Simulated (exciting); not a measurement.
## Energy of AlOs along an even scaling of the cell

System: AlOs (2 atoms in the cell).
Method: Kohn-Sham DFT of a periodic cell, PBEsol, all-electron LAPW+lo, shipped species files, no spin polarisation (exciting sodium).

The 7 runs differ only in the geometry, by an even scaling of the cell at fixed fractional positions. The structure derives from a Materials Project entry.

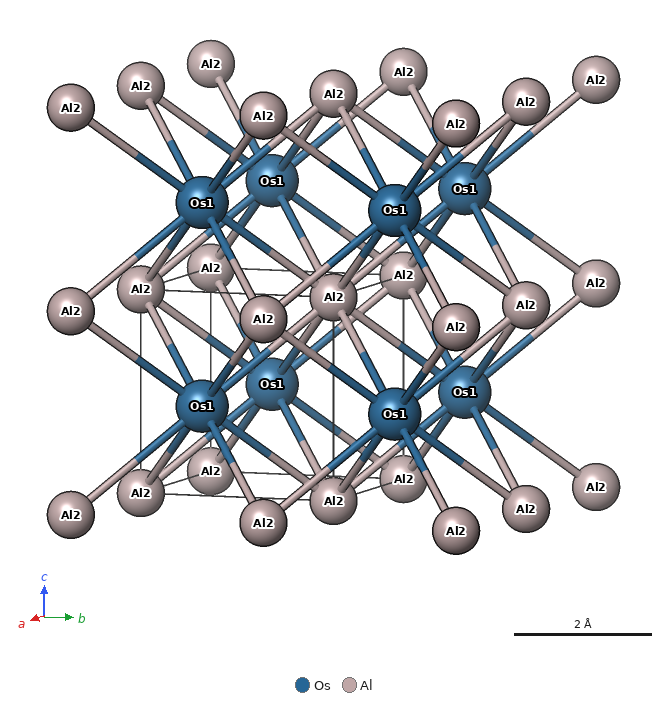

Figure 1. The structure of run 4 (ball-and-stick view of the cell of the calculation, repeated 2 × 2 × 2, seen slightly off an axis; atoms are numbered from 1 in the order of the input).

## Input of run 4
```
<input>
  <title>AlOs</title>
  <structure speciespath="./" tshift="false">
    <crystal scale="1">
      <basevect>5.665232587935 0.000000000000 0.000000000000</basevect>
      <basevect>0.000000000000 5.665232587935 0.000000000000</basevect>
      <basevect>0.000000000000 0.000000000000 5.665232587935</basevect>
    </crystal>
    <species speciesfile="Os.xml" rmt="2.3">
      <atom coord="0.500000000000 0.500000000000 0.500000000000"/>
    </species>
    <species speciesfile="Al.xml" rmt="2">
      <atom coord="0.000000000000 0.000000000000 0.000000000000"/>
    </species>
  </structure>
  <groundstate do="fromscratch" ngridk="9 9 9" rgkmax="7.8" gmaxvr="14" lmaxapw="10" lmaxmat="10" lmaxvr="8" xctype="GGA_PBE_SOL" stype="Fermi Dirac" swidth="0.00183747" nempty="14" ValenceRelativity="iora*" epsengy="1e-05" epspot="1e-05" maxscl="60" tforce="true" outputlevel="normal"/>
</input>
```

Command:
```bash
OMP_NUM_THREADS=1 exciting_smp
```

Run 5 has the same physical settings and fractional positions; its lattice vectors (Å) are:
```
   3.017766    0.000000    0.000000
   0.000000    3.017766    0.000000
   0.000000    0.000000    3.017766
```

## Results, with one run withheld

| run | volume per atom (Å³) | free energy per atom, from the lowest run given (meV) |
| --- | --- | --- |
| 1 | 12.664 | 35.59 |
| 2 | 12.933 | 13.08 |
| 3 | 13.202 | 2.31 |
| 4 | 13.472 | 0.00 |
| 5 | 13.741 | ? |
| 6 | 14.011 | 20.29 |
| 7 | 14.280 | 39.80 |

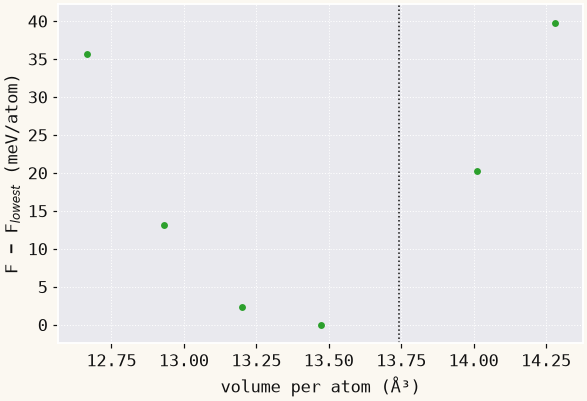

Figure 2. Free energy per atom of the runs given; the dotted line marks run 5.

Fit the runs given and predict run 5.

A cubic polynomial in V^(−2/3) (the Birch–Murnaghan form), fitted to the 6 runs given, misses them by at most 0.32 meV per atom. With x = V^(−2/3) − 0.17719 Å⁻², it reads F = −0.15957 − 230.08 x + 7.563e+05 x² + 5.0064e+06 x³ (meV per atom). At run 5 it gives 6.66 meV per atom, and the run itself gives 6.18. The fit has its minimum at 13.390 Å³ per atom, where V d²F/dV² gives 254 GPa: the bulk modulus at this level, since symmetry fixes the shape and the positions.

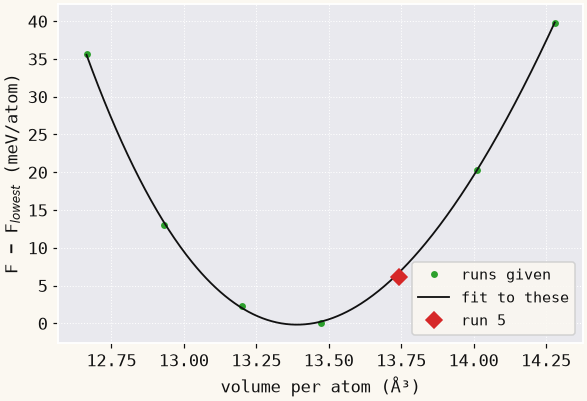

Figure 3. The fit and the withheld run.

## Some lines of the output (run 5)
```
[...]
 DOS at Fermi energy (states/Ha/cell)       :        33.22859103
 Absolute change in total energy   (target) :  0.674988E-04  ( 0.100000E-04)
 Total energy                               :    -17519.41437651
 Fermi energy                               :         0.43773696
 DOS at Fermi energy (states/Ha/cell)       :        33.22859292
 Absolute change in total energy   (target) :  0.295077E-04  ( 0.100000E-04)
 Total energy                               :    -17519.41438405
 DOS at Fermi energy (states/Ha/cell)       :        33.22859549
 Absolute change in total energy   (target) :  0.753708E-05  ( 0.100000E-04)
 Total energy                               :    -17519.41438369
 DOS at Fermi energy (states/Ha/cell)       :        33.22859493
 Absolute change in total energy   (target) :  0.357493E-06  ( 0.100000E-04)
 Total energy                               :    -17519.41438353
 DOS at Fermi energy (states/Ha/cell)       :        33.22859486
```

Notes: Spin–orbit coupling is left out, which matters for Os.

Wall-clock times with 2 atoms in the input: PBEsol single point, 54 s; PBEsol equation of state (6 runs), 44 s to 2.3 min each. They ran on one thread of Intel Xeon Platinum 8488C (Sapphire Rapids). Each time covers all that its run computed. The hosts were shared with other jobs.
